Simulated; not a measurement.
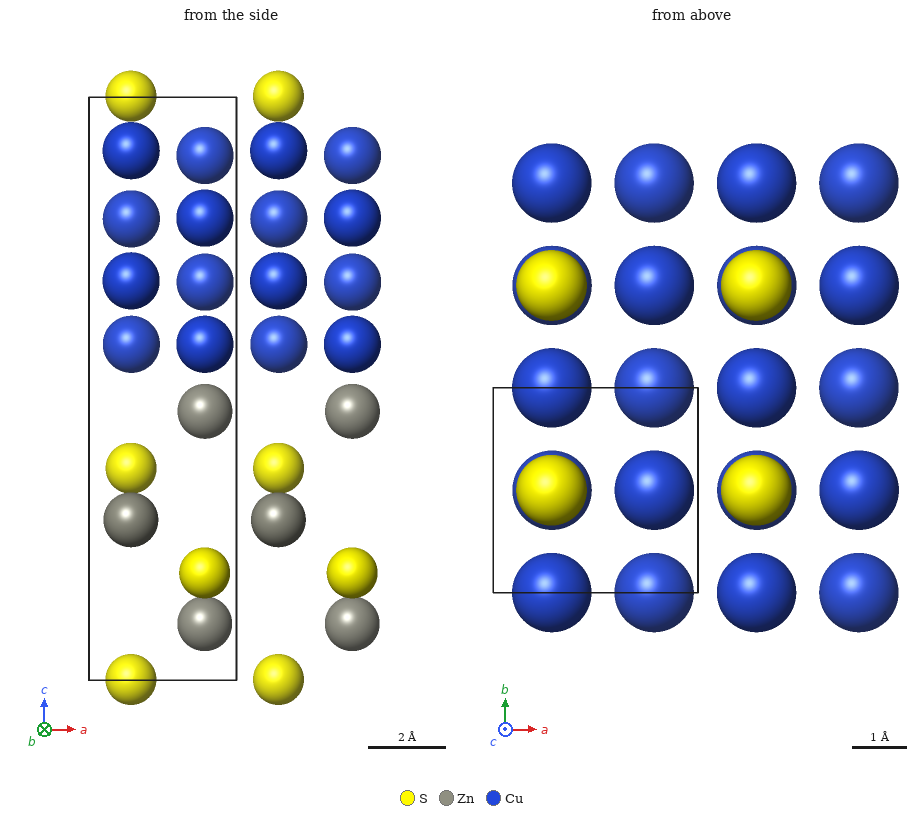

A spheres-only picture of a periodic stack of two materials, seen from the side and from above; the box is the simulation cell in a reduced setting, and 2×2 cells are drawn in the plane (a layer on the cell's face shows at both ends).

> Name the layers and the planes on which they meet.

ZnS (1 0 0) (F-43m, 6 atoms) and Cu (1 0 0) (Fm-3m, 8 atoms).

> Give the in-plane cell and the period of the stack.

The in-plane vectors are 3.85 and 3.85 Å long, those of ZnS, to which Cu is strained; the stack repeats after 15.2 Å.

The atoms and the stacking vector were relaxed with DFT PBE, scalar-relativistic, plane waves, PAW, the in-plane cell held. The two parents, named as they started, are listed structures, not always the stable forms, and thin layers can change their stacking on relaxation.

Run time: the PBE cell relaxation behind this (14 atoms in its input) took 24 min of wall time on 4 threads of Arm Neoverse V1, with a peak memory of 1.8 GiB. The host was shared, so the time is rough. The program was a development build.
